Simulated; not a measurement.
# CH6GeN radical: a spread of methods and bases, part 2 of 2

Gaussian basis; the settings change from run to run.

## 7. HSE06/def2-TZVPD

Contents of in.yaml:

```yaml
crystal:
  periodic: [false, false, false]
  atoms:
    - {symbol: C, position_ang: [-0.411871, 0.982074, -0.924872]}
    - {symbol: N, position_ang: [-0.914078, -0.111449, -0.160774]}
    - {symbol: Ge, position_ang: [0.325197, -1.031443, 0.882020]}
    - {symbol: H, position_ang: [-1.134611, 1.293136, -1.686321]}
    - {symbol: H, position_ang: [0.562796, 0.800838, -1.402948]}
    - {symbol: H, position_ang: [-0.260451, 1.847615, -0.256902]}
    - {symbol: H, position_ang: [1.747020, -0.943182, 0.283277]}
    - {symbol: H, position_ang: [-0.137416, -2.491213, 0.966212]}
    - {symbol: H, position_ang: [0.311915, -0.392774, 2.283309]}
basis:
  gaussian: {orbitals: def2-TZVPD}
magnetization: {spin_polarized: true, initial_magnetization: 1}
hamiltonian: {xc: {name: HSE06}}
output: {forces: true}
```

Command:

```sh
> dft run in.yaml --threads 4 --pin off --events-out ev --progress --plain --max-ram 10444MiB
```

The log of the run:

```text
Functional definition: HSE06
  name "HSE06"
  cite "Heyd, Scuseria & Ernzerhof, J. Chem. Phys. 118, 8207 (2003) doi:10.1063/1.1564060"
  cite "Krukau, Vydrov, Izmaylov & Scuseria, J. Chem. Phys. 125, 224106 (2006) doi:10.1063/1.2404663"
  cite "Heyd & Scuseria, J. Chem. Phys. 120, 7274 (2004) doi:10.1063/1.1668634"
  cite "Ernzerhof & Perdew, J. Chem. Phys. 109, 3313 (1998) doi:10.1063/1.476928"
  cite "Perdew, Burke & Ernzerhof, Phys. Rev. Lett. 77, 3865 (1996) doi:10.1103/PhysRevLett.77.3865"
  parent pbe
  parameter a = 0.25
  parameter omega = 0.11/bohr
  # The whole range is PBE's own exchange, as in plane waves. The composition of these papers is wPBEh.
  exchange = pbe_x - a*pbe_x_sr(omega) + a*exact_x_sr(omega)
  correlation = pbe_c
1085 factors; their error is unknown
149 factors; integrals over basis functions are off by at most 4.2e-7 eV
mean field evaluation 1: about -59124.6326 eV, gradient 3.9e1 eV
mean field evaluation 2: about -59106.8670 eV, gradient 6.9e1 eV
mean field evaluation 4: about -59131.2384 eV, gradient 6.0e0 eV
mean field evaluation 8: about -59131.3872 eV, gradient 1.2e-1 eV
mean field evaluation 16: about -59131.6109 eV, gradient 9.6e-4 eV
mean field -59131.61091307 eV, -2173.0466202100 hartree, gradient 1.4e-5 eV, S^2 0.755277; 2 other end points of the search recorded, 0 dependent functions left out
the calculation of the forces begins
reference -59131.61095858 eV, -2173.0466218822 hartree; 26, 25 occupied and 156, 157 virtual orbitals, 1085 factors
Total energy: -59131.61095858 eV, -2173.0466218822 hartree
Atom 0 at    -0.411871     0.982074    -0.924872 Å, force    -0.014539     0.002206    -0.007715 eV/Å
Atom 1 at    -0.914078    -0.111449    -0.160774 Å, force    -0.000366     0.011635    -0.014635 eV/Å
Atom 2 at     0.325197    -1.031443     0.882020 Å, force     0.010973    -0.020554     0.020114 eV/Å
Atom 3 at    -1.134611     1.293136    -1.686321 Å, force    -0.001221     0.004471    -0.002238 eV/Å
Atom 4 at     0.562796     0.800838    -1.402948 Å, force     0.003311    -0.002707    -0.001628 eV/Å
Atom 5 at    -0.260451     1.847615    -0.256902 Å, force    -0.000256     0.006585     0.003030 eV/Å
Atom 6 at     1.747020    -0.943182     0.283277 Å, force     0.006848     0.001189    -0.005780 eV/Å
Atom 7 at    -0.137416    -2.491213     0.966212 Å, force    -0.003646    -0.007667     0.000082 eV/Å
Atom 8 at     0.311915    -0.392774     2.283309 Å, force    -0.001104     0.004841     0.008770 eV/Å
Dipole moment:     0.258450     0.138666    -0.030496 e Å
```

Run time: 6.5 s. Hardware: 4 threads of Arm Neoverse V1, shared host; peak memory 0.55 GiB.

Largest force 0.031 eV/Å, dipole 1.42 D, ⟨S²⟩ 0.755.

## 8. SPW92/cc-pVTZ-DK

This run has multiplicity 4, restricted open-shell orbitals, finite nuclei.

Edit in.yaml of step 7 so:

```diff
@@ -13,5 +13,5 @@
 basis:
-  gaussian: {orbitals: def2-TZVPD}
-magnetization: {spin_polarized: true, initial_magnetization: 1}
-hamiltonian: {xc: {name: HSE06}}
+  gaussian: {orbitals: cc-pVTZ-DK, nuclear_model: gaussian}
+magnetization: {spin_polarized: false, initial_magnetization: 3}
+hamiltonian: {xc: {name: SPW92}}
 output: {forces: true}
```

Launched as before.

The log of the run (excerpt; [...] marks lines left out):

```text
Functional definition: SPW92
  name "SPW92"
  cite "Dirac, Proc. Camb. Phil. Soc. 26, 376 (1930) doi:10.1017/S0305004100016108"
  cite "Slater, Phys. Rev. 81, 385 (1951) doi:10.1103/PhysRev.81.385"
  cite "Perdew & Wang, Phys. Rev. B 45, 13244 (1992) doi:10.1103/PhysRevB.45.13244"
[...]
1076 factors; their error is unknown
[...]
mean field -59617.64536362 eV, -2190.9080568216 hartree, gradient 1.6e-5 eV, S^2 3.750000; 6 other end points of the search recorded, 0 dependent functions left out
[...]
reference -59617.64540399 eV, -2190.9080583050 hartree; 27, 24 occupied and 160, 163 virtual orbitals, 1076 factors
Total energy: -59617.64540399 eV, -2190.9080583050 hartree
Relativity: scalar
Atom 0 at    -0.411871     0.982074    -0.924872 Å, force    -2.032612    -0.383455     0.581987 eV/Å
Atom 1 at    -0.914078    -0.111449    -0.160774 Å, force     0.014105     3.084805    -2.765132 eV/Å
Atom 2 at     0.325197    -1.031443     0.882020 Å, force     2.211184    -2.466280     2.406450 eV/Å
Atom 3 at    -1.134611     1.293136    -1.686321 Å, force    -0.258734     0.104052    -0.382716 eV/Å
Atom 4 at     0.562796     0.800838    -1.402948 Å, force     0.398303    -0.744531    -0.124555 eV/Å
Atom 5 at    -0.260451     1.847615    -0.256902 Å, force    -0.051066     0.238768     0.440592 eV/Å
Atom 6 at     1.747020    -0.943182     0.283277 Å, force    -0.121697    -0.057106     0.036838 eV/Å
Atom 7 at    -0.137416    -2.491213     0.966212 Å, force    -0.012364     0.204648    -0.027657 eV/Å
Atom 8 at     0.311915    -0.392774     2.283309 Å, force    -0.147120     0.019099    -0.165807 eV/Å
Dipole moment:    -0.196776     0.558206    -0.472061 e Å
```

It took 5.5 s on 4 threads of Arm Neoverse V1, shared host.

Largest force 4.143 eV/Å, dipole 3.64 D.

## 9. PBE-QIDH/def2-mTZVPP

This run has relativity set to none.

Edit in.yaml of step 8 so:

```diff
@@ -13,5 +13,5 @@
 basis:
-  gaussian: {orbitals: cc-pVTZ-DK, nuclear_model: gaussian}
-magnetization: {spin_polarized: false, initial_magnetization: 3}
-hamiltonian: {xc: {name: SPW92}}
+  gaussian: {orbitals: def2-mTZVPP}
+magnetization: {spin_polarized: true, initial_magnetization: 1}
+hamiltonian: {xc: {name: PBE-QIDH}, pseudopotentials: {relativity: none}}
 output: {forces: true}
```

Launched as before.

The log of the run (excerpt; [...] marks lines left out):

```text
Functional definition: PBE-QIDH
  name "PBE-QIDH"
  cite "Brémond, Sancho-García, Pérez-Jiménez & Adamo, J. Chem. Phys. 141, 031101 (2014) doi:10.1063/1.4890314"
  cite "Perdew, Burke & Ernzerhof, Phys. Rev. Lett. 77, 3865 (1996) doi:10.1103/PhysRevLett.77.3865"
[...]
1023 factors; integrals over basis functions are off by at most 1.4e-3 eV
[...]
mean field -59115.88888078 eV, -2172.4688461802 hartree, gradient 5.0e-6 eV, S^2 0.758736; 2 other end points of the search recorded, 0 dependent functions left out
11 core orbitals not correlated: weight in the atoms' cores, before any rotation towards them, 1.000 or more for the frozen orbitals, at most 0.000 for the correlated occupied ones
reference -59115.88889089 eV, -2172.4688465514 hartree; 15, 14 occupied and 83, 84 virtual orbitals, 1023 factors
second order -16.30053412 eV of doubles, -0.00000000 eV of singles
[...]
Total energy: -59121.32240226 eV, -2172.6685244115 hartree
Atom 0 at    -0.411871     0.982074    -0.924872 Å, force     0.114544     0.324720    -0.166630 eV/Å
Atom 1 at    -0.914078    -0.111449    -0.160774 Å, force     0.053108    -0.075348     0.057210 eV/Å
Atom 2 at     0.325197    -1.031443     0.882020 Å, force     0.123026    -0.096933     0.145659 eV/Å
Atom 3 at    -1.134611     1.293136    -1.686321 Å, force     0.122875    -0.081331     0.130096 eV/Å
Atom 4 at     0.562796     0.800838    -1.402948 Å, force    -0.193530    -0.018713     0.083296 eV/Å
Atom 5 at    -0.260451     1.847615    -0.256902 Å, force    -0.044168    -0.176967    -0.079575 eV/Å
Atom 6 at     1.747020    -0.943182     0.283277 Å, force    -0.261445    -0.013884     0.098431 eV/Å
Atom 7 at    -0.137416    -2.491213     0.966212 Å, force     0.083285     0.245235    -0.021015 eV/Å
Atom 8 at     0.311915    -0.392774     2.283309 Å, force     0.002305    -0.106777    -0.247471 eV/Å
Dipole moment:     0.289185     0.130465    -0.020122 e Å
```

Wall time 8.5 s (4 threads of Arm Neoverse V1, shared host).

Largest force 0.383 eV/Å, dipole 1.53 D, ⟨S²⟩ 0.759.

## 10. rPW86-PBE/def2-TZVPP

Options: restricted open-shell orbitals, D3(BJ) with three-body dispersion.

Edit in.yaml of step 9 so:

```diff
@@ -13,5 +13,4 @@
 basis:
-  gaussian: {orbitals: def2-mTZVPP}
-magnetization: {spin_polarized: true, initial_magnetization: 1}
-hamiltonian: {xc: {name: PBE-QIDH}, pseudopotentials: {relativity: none}}
-output: {forces: true}
+  gaussian: {orbitals: def2-TZVPP}
+magnetization: {spin_polarized: false, initial_magnetization: 1}
+hamiltonian: {xc: {name: rPW86-PBE}, dispersion: d3bjatm}
```

Same command.

The log of the run:

```text
Functional definition: rPW86-PBE
  name "rPW86-PBE"
  cite "Murray, Lee & Langreth, J. Chem. Theory Comput. 5, 2754 (2009) doi:10.1021/ct900365q"
  cite "Perdew, Burke & Ernzerhof, Phys. Rev. Lett. 77, 3865 (1996) doi:10.1103/PhysRevLett.77.3865"
  parent pbe
  exchange = rpw86_x
  correlation = pbe_c
1047 factors; their error is unknown
mean field evaluation 1: about -59158.1827 eV, gradient 7.3e1 eV
mean field evaluation 2: about -59046.0139 eV, gradient 1.7e2 eV
mean field evaluation 4: about -59169.7518 eV, gradient 8.6e0 eV
mean field evaluation 8: about -59170.0220 eV, gradient 1.5e-1 eV
mean field evaluation 16: about -59169.9998 eV, gradient 8.4e-4 eV
mean field evaluation 32: about -59169.6158 eV, gradient 2.8e0 eV
mean field -59169.99983228 eV, -2174.4573869700 hartree, gradient 4.5e-5 eV, S^2 0.750000; 3 other end points of the search recorded, 0 dependent functions left out
reference -59169.99993933 eV, -2174.4573909040 hartree; 26, 25 occupied and 168, 169 virtual orbitals, 1047 factors
Total energy: -59170.14801991 eV, -2174.4628327650 hartree
```

Wall time 8 s (4 threads of Arm Neoverse V1, shared host).

## 11. All runs side by side

```
               level  charge  multiplicity               geometry  functions  energy (eV)    time
      r2SCANh/STO-3G       1             1                relaxed         34   -58450.897  0.96 s
           RPA/6-31G       0             4                relaxed         59   -59074.556  0.45 s
        wB97/pcseg-2      -1             1                relaxed        187   -59147.686   4.2 s
     PBE0/def2-mTZVP       0             2                 shaken         92   -59130.852   2.2 s
   HSE06/aug-pcseg-2       0             2  relaxed, point charge        289   -59132.537    45 s
    HSE06/def2-TZVPD       0             2                relaxed        182   -59131.611   6.5 s
    SPW92/cc-pVTZ-DK       0             4                relaxed        187   -59617.645   5.5 s
PBE-QIDH/def2-mTZVPP       0             2                relaxed        109   -59121.322   8.5 s
rPW86-PBE/def2-TZVPP       0             2                relaxed        194   -59170.148     8 s
```

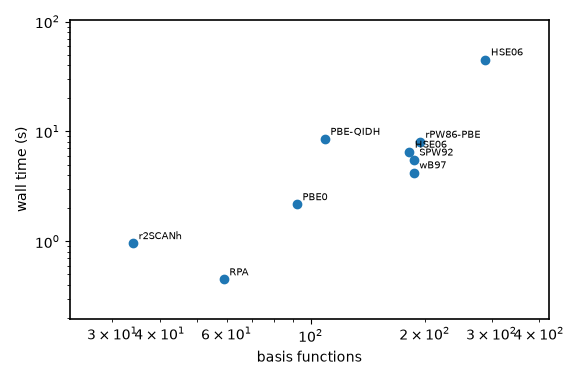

Wall time against the number of basis functions (shared host).

## 12. Results

The summary covers parts 1 to 2.

| quantity | value |
| --- | --- |
| runs | 9 |
| quickest | RPA/6-31G, 0.45 s |
| slowest | HSE06/aug-pcseg-2, 45 s |
| spread of total energies, same state and geometry | 48.8 eV |
| dipole, same state and geometry | 1.42 to 1.53 D |

**Reading.** HSE06/aug-pcseg-2 took 100 times as long as RPA/6-31G. The jobs differ in tasks and options as well as level. Total energies at one charge and spin differ by 49 eV between levels, so only differences within one level mean anything. At the PBE0-D4/def2-TZVP geometry and in the same state, runs without warnings or point charges leave forces up to 0.38 eV/Å (PBE-QIDH/def2-mTZVPP).
